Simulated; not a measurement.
**Molecular dynamics, with input and output: C$_{4}$H$_{9}$Al (part 1 of 2)**

C$_{4}$H$_{9}$Al, computed with RKS r2SCAN-d4/def2-SVP.

The geometry comes from this level: PBE0-D4/def2-TZVP.

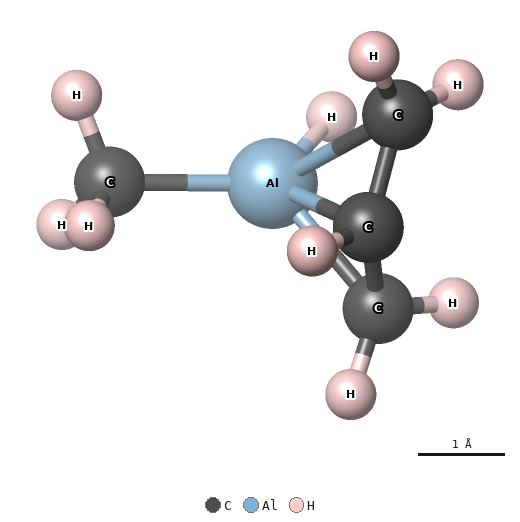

Fig. 1: The structure as given in the input (ball-and-stick view, seen at a tilt). Sticks mark near contacts. Bond lengths as drawn: Al–C 1.95 to 2.40 Å, Al–H 1.58 Å, C–C 1.37 to 1.44 Å and C–H 1.08 to 1.09 Å.

Summary

```json
{"quantity": "outcome", "value": "finished"}
{"quantity": "mean temperature over the second half", "value": "548 K"}
{"quantity": "trajectory", "value": "50 steps, 50 fs"}
{"quantity": "ensemble", "value": "nve"}
{"quantity": "temperature in the input", "value": "1000 K"}
{"quantity": "time step", "value": "1 fs"}
{"quantity": "potential energy (last step)", "value": "−10881.8846 eV"}
{"quantity": "mean-field energy (last step)", "value": "−10881.8125 eV"}
{"quantity": "dispersion energy (last step)", "value": "−0.0721 eV"}
{"quantity": "SCF solution under orbital rotations (last step)", "value": "stable"}
{"quantity": "largest force (length of the vector) (last step)", "value": "4.809 eV/Å"}
{"quantity": "dipole moment (last step)", "value": "1.57 D"}
{"quantity": "hardware", "value": "4 threads of Intel Xeon, 15 GiB of memory available, shared host"}
{"quantity": "wall time", "value": "63 s (CPU time 4 min)"}
{"quantity": "peak memory", "value": "0.21 GiB"}
```

Notes

So short a trajectory is not equilibrated.

Input file
```yaml
crystal:
  periodic: [false, false, false]
  atoms:
    - {symbol: C, position_ang: [-0.780615, 1.210464, -1.124415]}
    - {symbol: C, position_ang: [-0.131759, 0.029075, -1.366990]}
    - {symbol: C, position_ang: [-0.583999, -1.269012, -0.941594]}
    - {symbol: Al, position_ang: [-0.373489, -0.177289, 0.788564]}
    - {symbol: C, position_ang: [1.354311, 0.019919, 1.680995]}
    - {symbol: H, position_ang: [-0.292205, 2.154981, -1.323257]}
    - {symbol: H, position_ang: [-1.844820, 1.238135, -0.912679]}
    - {symbol: H, position_ang: [0.918503, 0.103522, -1.647720]}
    - {symbol: H, position_ang: [-1.652229, -1.465582, -1.005673]}
    - {symbol: H, position_ang: [0.042268, -2.112662, -1.203216]}
    - {symbol: H, position_ang: [-1.785010, 0.072171, 1.463429]}
    - {symbol: H, position_ang: [1.444361, 0.992551, 2.173092]}
    - {symbol: H, position_ang: [2.195717, -0.083550, 0.990448]}
    - {symbol: H, position_ang: [1.476066, -0.742022, 2.457816]}
basis:
  gaussian: {orbitals: def2-SVP}
hamiltonian: {xc: {name: r2SCAN}, dispersion: d4}
md: {timestep: 1 fs, n_steps: 50, ensemble: nve, temperature: 1000, initial_velocities: maxwell_boltzmann, seed: 816}
```

Run as:
```bash
dft run in.yaml --threads 4 --pin off --events-out ev --progress --plain --max-ram 10444MiB
```

What the program printed
```
Functional definition: r2SCAN
  name "r2SCAN"
  cite "Furness, Kaplan, Ning, Perdew & Sun, J. Phys. Chem. Lett. 11, 8208 (2020) doi:10.1021/acs.jpclett.0c02405"
  cite "Furness, Kaplan, Ning, Perdew & Sun, J. Phys. Chem. Lett. 11, 9248 (2020) doi:10.1021/acs.jpclett.0c03077"
  parent r2scan
  parameter k0 = 0.174
  parameter k1 = 0.065
  parameter a1 = 4.9479
  exchange = r2scan_x(k0 = k0, k1 = k1, a1 = a1)
  correlation = r2scan_c
1347 factors; their error is unknown
mean field evaluation 1: about -10869.2370 eV, gradient 7.2e1 eV
mean field evaluation 2: about -10857.8162 eV, gradient 9.3e1 eV
mean field evaluation 4: about -10882.5526 eV, gradient 6.4e0 eV
mean field evaluation 8: about -10882.6634 eV, gradient 1.8e-1 eV
mean field evaluation 16: about -10882.5997 eV, gradient 4.5e-4 eV
mean field -10882.59965208 eV, -399.9281607231 hartree, gradient 1.6e-5 eV, S^2 0.000000; 0 other end points of the search recorded, 0 dependent functions left out
the calculation of the forces begins
reference -10882.59966393 eV, -399.9281611583 hartree; 23, 23 occupied and 96, 96 virtual orbitals, 1347 factors
md step     0: t =     0.00 fs  T =  1000.0 K  F+E_penalty+E_count = -10882.67075079 eV  E_kin = 1.551120 eV  conserved = -10881.11963080 eV  (29 SCF iters)
these checks for a lower state are left out or cut short: starts, cluster_reference, orbital_swaps, neighbouring_geometries, increment
1347 factors; their error is unknown
mean field -10882.46382581 eV, -399.9231691998 hartree, gradient 2.1e-5 eV, S^2 0.000000; 0 other end points of the search recorded, 0 dependent functions left out
the calculation of the forces begins
reference -10882.46383769 eV, -399.9231696363 hartree; 23, 23 occupied and 96, 96 virtual orbitals, 1347 factors
md step     1: t =     1.00 fs  T =   920.0 K  F+E_penalty+E_count = -10882.53480230 eV  E_kin = 1.427098 eV  conserved = -10881.10770433 eV  (30 SCF iters, 3 dispersion substeps)
[... from here on the SCF iterations and repeated set-up lines of each step are left out, up to the last step ...]
md step     2: t =     2.00 fs  T =   753.0 K  F+E_penalty+E_count = -10882.26009935 eV  E_kin = 1.167950 eV  conserved = -10881.09214975 eV  (31 SCF iters, 3 dispersion substeps)
md step     3: t =     3.00 fs  T =   632.9 K  F+E_penalty+E_count = -10882.07234487 eV  E_kin = 0.981744 eV  conserved = -10881.09060136 eV  (31 SCF iters, 3 dispersion substeps)
md step     4: t =     4.00 fs  T =   586.7 K  F+E_penalty+E_count = -10882.00653468 eV  E_kin = 0.910017 eV  conserved = -10881.09651763 eV  (30 SCF iters, 3 dispersion substeps)
md step     5: t =     5.00 fs  T =   562.8 K  F+E_penalty+E_count = -10881.97470730 eV  E_kin = 0.873032 eV  conserved = -10881.10167556 eV  (31 SCF iters, 3 dispersion substeps)
md step     6: t =     6.00 fs  T =   507.7 K  F+E_penalty+E_count = -10881.89216072 eV  E_kin = 0.787526 eV  conserved = -10881.10463428 eV  (31 SCF iters, 3 dispersion substeps)
md step     7: t =     7.00 fs  T =   406.6 K  F+E_penalty+E_count = -10881.72843442 eV  E_kin = 0.630728 eV  conserved = -10881.09770644 eV  (31 SCF iters, 3 dispersion substeps)
md step     8: t =     8.00 fs  T =   335.8 K  F+E_penalty+E_count = -10881.60550495 eV  E_kin = 0.520932 eV  conserved = -10881.08457345 eV  (32 SCF iters, 3 dispersion substeps)
md step     9: t =     9.00 fs  T =   390.1 K  F+E_penalty+E_count = -10881.69876839 eV  E_kin = 0.605082 eV  conserved = -10881.09368620 eV  (31 SCF iters, 3 dispersion substeps)
md step    10: t =    10.00 fs  T =   494.7 K  F+E_penalty+E_count = -10881.87920670 eV  E_kin = 0.767336 eV  conserved = -10881.11187032 eV  (32 SCF iters, 3 dispersion substeps)
md step    11: t =    11.00 fs  T =   502.6 K  F+E_penalty+E_count = -10881.88856708 eV  E_kin = 0.779529 eV  conserved = -10881.10903843 eV  (31 SCF iters, 3 dispersion substeps)
md step    12: t =    12.00 fs  T =   424.9 K  F+E_penalty+E_count = -10881.75307023 eV  E_kin = 0.659085 eV  conserved = -10881.09398524 eV  (31 SCF iters, 3 dispersion substeps)
md step    13: t =    13.00 fs  T =   379.8 K  F+E_penalty+E_count = -10881.67966867 eV  E_kin = 0.589138 eV  conserved = -10881.09053065 eV  (32 SCF iters, 3 dispersion substeps)
md step    14: t =    14.00 fs  T =   405.5 K  F+E_penalty+E_count = -10881.72644515 eV  E_kin = 0.628953 eV  conserved = -10881.09749233 eV  (32 SCF iters, 3 dispersion substeps)
md step    15: t =    15.00 fs  T =   446.6 K  F+E_penalty+E_count = -10881.79542136 eV  E_kin = 0.692767 eV  conserved = -10881.10265422 eV  (32 SCF iters, 3 dispersion substeps)
md step    16: t =    16.00 fs  T =   447.3 K  F+E_penalty+E_count = -10881.79911409 eV  E_kin = 0.693830 eV  conserved = -10881.10528456 eV  (32 SCF iters, 3 dispersion substeps)
md step    17: t =    17.00 fs  T =   386.7 K  F+E_penalty+E_count = -10881.70191500 eV  E_kin = 0.599862 eV  conserved = -10881.10205338 eV  (31 SCF iters, 3 dispersion substeps)
md step    18: t =    18.00 fs  T =   312.5 K  F+E_penalty+E_count = -10881.57398992 eV  E_kin = 0.484726 eV  conserved = -10881.08926432 eV  (31 SCF iters, 3 dispersion substeps)
md step    19: t =    19.00 fs  T =   328.7 K  F+E_penalty+E_count = -10881.59882982 eV  E_kin = 0.509796 eV  conserved = -10881.08903431 eV  (31 SCF iters, 3 dispersion substeps)
md step    20: t =    20.00 fs  T =   430.8 K  F+E_penalty+E_count = -10881.77405699 eV  E_kin = 0.668227 eV  conserved = -10881.10583010 eV  (31 SCF iters, 3 dispersion substeps)
md step    21: t =    21.00 fs  T =   488.9 K  F+E_penalty+E_count = -10881.86816103 eV  E_kin = 0.758358 eV  conserved = -10881.10980272 eV  (31 SCF iters, 3 dispersion substeps)
md step    22: t =    22.00 fs  T =   464.0 K  F+E_penalty+E_count = -10881.81673765 eV  E_kin = 0.719758 eV  conserved = -10881.09698000 eV  (31 SCF iters, 3 dispersion substeps)
md step    23: t =    23.00 fs  T =   454.7 K  F+E_penalty+E_count = -10881.79470485 eV  E_kin = 0.705270 eV  conserved = -10881.08943480 eV  (31 SCF iters, 3 dispersion substeps)
md step    24: t =    24.00 fs  T =   525.1 K  F+E_penalty+E_count = -10881.91104516 eV  E_kin = 0.814469 eV  conserved = -10881.09657664 eV  (31 SCF iters, 3 dispersion substeps)
md step    25: t =    25.00 fs  T =   621.6 K  F+E_penalty+E_count = -10882.06856043 eV  E_kin = 0.964104 eV  conserved = -10881.10445651 eV  (32 SCF iters, 3 dispersion substeps)
md step    26: t =    26.00 fs  T =   667.3 K  F+E_penalty+E_count = -10882.14174194 eV  E_kin = 1.035089 eV  conserved = -10881.10665309 eV  (30 SCF iters, 3 dispersion substeps)
md step    27: t =    27.00 fs  T =   636.5 K  F+E_penalty+E_count = -10882.09084664 eV  E_kin = 0.987282 eV  conserved = -10881.10356439 eV  (31 SCF iters, 3 dispersion substeps)
md step    28: t =    28.00 fs  T =   568.6 K  F+E_penalty+E_count = -10881.97496767 eV  E_kin = 0.882043 eV  conserved = -10881.09292458 eV  (31 SCF iters, 3 dispersion substeps)
md step    29: t =    29.00 fs  T =   558.5 K  F+E_penalty+E_count = -10881.95436163 eV  E_kin = 0.866317 eV  conserved = -10881.08804452 eV  (31 SCF iters, 3 dispersion substeps)
md step    30: t =    30.00 fs  T =   638.2 K  F+E_penalty+E_count = -10882.09069437 eV  E_kin = 0.989937 eV  conserved = -10881.10075700 eV  (31 SCF iters, 3 dispersion substeps)
md step    31: t =    31.00 fs  T =   708.0 K  F+E_penalty+E_count = -10882.20806727 eV  E_kin = 1.098115 eV  conserved = -10881.10995183 eV  (31 SCF iters, 3 dispersion substeps)
md step    32: t =    32.00 fs  T =   689.2 K  F+E_penalty+E_count = -10882.17189316 eV  E_kin = 1.069033 eV  conserved = -10881.10286060 eV  (31 SCF iters, 3 dispersion substeps)
md step    33: t =    33.00 fs  T =   636.4 K  F+E_penalty+E_count = -10882.07910217 eV  E_kin = 0.987078 eV  conserved = -10881.09202449 eV  (31 SCF iters, 3 dispersion substeps)
md step    34: t =    34.00 fs  T =   636.7 K  F+E_penalty+E_count = -10882.08156747 eV  E_kin = 0.987632 eV  conserved = -10881.09393537 eV  (32 SCF iters, 3 dispersion substeps)
md step    35: t =    35.00 fs  T =   680.1 K  F+E_penalty+E_count = -10882.15724470 eV  E_kin = 1.054854 eV  conserved = -10881.10239091 eV  (31 SCF iters, 3 dispersion substeps)
md step    36: t =    36.00 fs  T =   692.2 K  F+E_penalty+E_count = -10882.18043607 eV  E_kin = 1.073620 eV  conserved = -10881.10681641 eV  (31 SCF iters, 3 dispersion substeps)
md step    37: t =    37.00 fs  T =   629.1 K  F+E_penalty+E_count = -10882.08057677 eV  E_kin = 0.975747 eV  conserved = -10881.10482985 eV  (31 SCF iters, 3 dispersion substeps)
md step    38: t =    38.00 fs  T =   517.0 K  F+E_penalty+E_count = -10881.89704197 eV  E_kin = 0.801869 eV  conserved = -10881.09517247 eV  (30 SCF iters, 3 dispersion substeps)
md step    39: t =    39.00 fs  T =   448.7 K  F+E_penalty+E_count = -10881.78294284 eV  E_kin = 0.695960 eV  conserved = -10881.08698278 eV  (31 SCF iters, 3 dispersion substeps)
md step    40: t =    40.00 fs  T =   486.0 K  F+E_penalty+E_count = -10881.85034413 eV  E_kin = 0.753824 eV  conserved = -10881.09652018 eV  (31 SCF iters, 3 dispersion substeps)
md step    41: t =    41.00 fs  T =   551.5 K  F+E_penalty+E_count = -10881.96552390 eV  E_kin = 0.855387 eV  conserved = -10881.11013685 eV  (31 SCF iters, 3 dispersion substeps)
md step    42: t =    42.00 fs  T =   531.5 K  F+E_penalty+E_count = -10881.93282755 eV  E_kin = 0.824354 eV  conserved = -10881.10847368 eV  (31 SCF iters, 3 dispersion substeps)
md step    43: t =    43.00 fs  T =   436.6 K  F+E_penalty+E_count = -10881.77310108 eV  E_kin = 0.677292 eV  conserved = -10881.09580900 eV  (31 SCF iters, 3 dispersion substeps)
md step    44: t =    44.00 fs  T =   370.2 K  F+E_penalty+E_count = -10881.66542066 eV  E_kin = 0.574266 eV  conserved = -10881.09115457 eV  (31 SCF iters, 3 dispersion substeps)
md step    45: t =    45.00 fs  T =   378.2 K  F+E_penalty+E_count = -10881.68337617 eV  E_kin = 0.586586 eV  conserved = -10881.09678973 eV  (31 SCF iters, 3 dispersion substeps)
md step    46: t =    46.00 fs  T =   415.1 K  F+E_penalty+E_count = -10881.74638882 eV  E_kin = 0.643913 eV  conserved = -10881.10247615 eV  (31 SCF iters, 3 dispersion substeps)
md step    47: t =    47.00 fs  T =   425.7 K  F+E_penalty+E_count = -10881.76329266 eV  E_kin = 0.660309 eV  conserved = -10881.10298394 eV  (31 SCF iters, 3 dispersion substeps)
md step    48: t =    48.00 fs  T =   405.7 K  F+E_penalty+E_count = -10881.72616052 eV  E_kin = 0.629221 eV  conserved = -10881.09693925 eV  (31 SCF iters, 3 dispersion substeps)
md step    49: t =    49.00 fs  T =   413.9 K  F+E_penalty+E_count = -10881.73117403 eV  E_kin = 0.642048 eV  conserved = -10881.08912599 eV  (31 SCF iters, 3 dispersion substeps)
these checks for a lower state are left out or cut short: starts, cluster_reference, orbital_swaps, neighbouring_geometries, increment
1347 factors; their error is unknown
mean field -10881.81253044 eV, -399.8992345362 hartree, gradient 2.5e-5 eV, S^2 0.000000; 0 other end points of the search recorded, 0 dependent functions left out
the calculation of the forces begins
reference -10881.81254238 eV, -399.8992349751 hartree; 23, 23 occupied and 96, 96 virtual orbitals, 1347 factors
1347 factors; their error is unknown
mean field evaluation 416: about -10881.5429 eV, gradient 1.0e1 eV
mean field -10881.81253044 eV, -399.8992345362 hartree, gradient 2.8e-5 eV, S^2 0.000000; 1 other end points of the search recorded, 0 dependent functions left out
the calculation of the forces begins
reference -10881.81254238 eV, -399.8992349751 hartree; 23, 23 occupied and 96, 96 virtual orbitals, 1347 factors
md step    50: t =    50.00 fs  T =   509.2 K  F+E_penalty+E_count = -10881.88462136 eV  E_kin = 0.789876 eV  conserved = -10881.09474582 eV  (30 SCF iters, 3 dispersion substeps)
```
